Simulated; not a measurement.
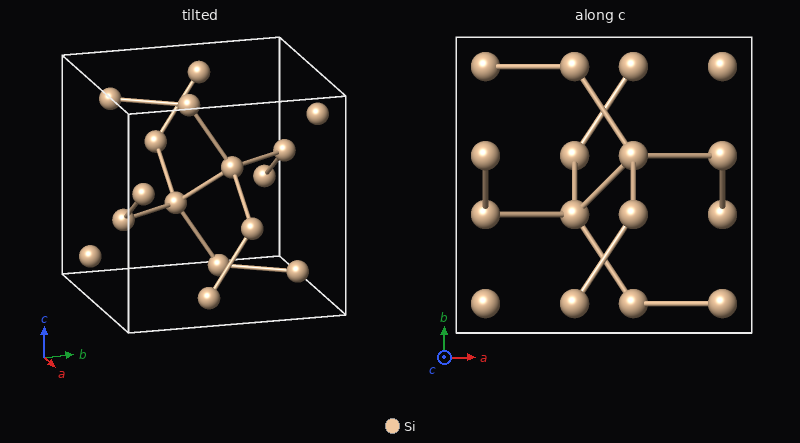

Crystal structure, ball-and-stick style, seen slightly off an axis and along the c axis. Thin lines show the conventional unit cell, with boundary atoms drawn in all their periodic places.

Cell dimensions are a = 6.785 Å, b = 6.785 Å, c = 6.785 Å, α = 90.00°, β = 90.00°, γ = 90.00°.

Q: What is the number of atoms per cell?

A: 16 (silicon), counting shared atoms by their share.

Q: What kind of lattice is this?

A: Body-centred cubic.

Q: Which space group does it belong to?

A: Ia-3 (No. 206), with Si on 16c.

Starting structure: a structure as deposited in the Crystallography Open Database. Earlier steps of the study may have refined or changed the cell and positions. An electronic-structure calculation with the program was run on it.
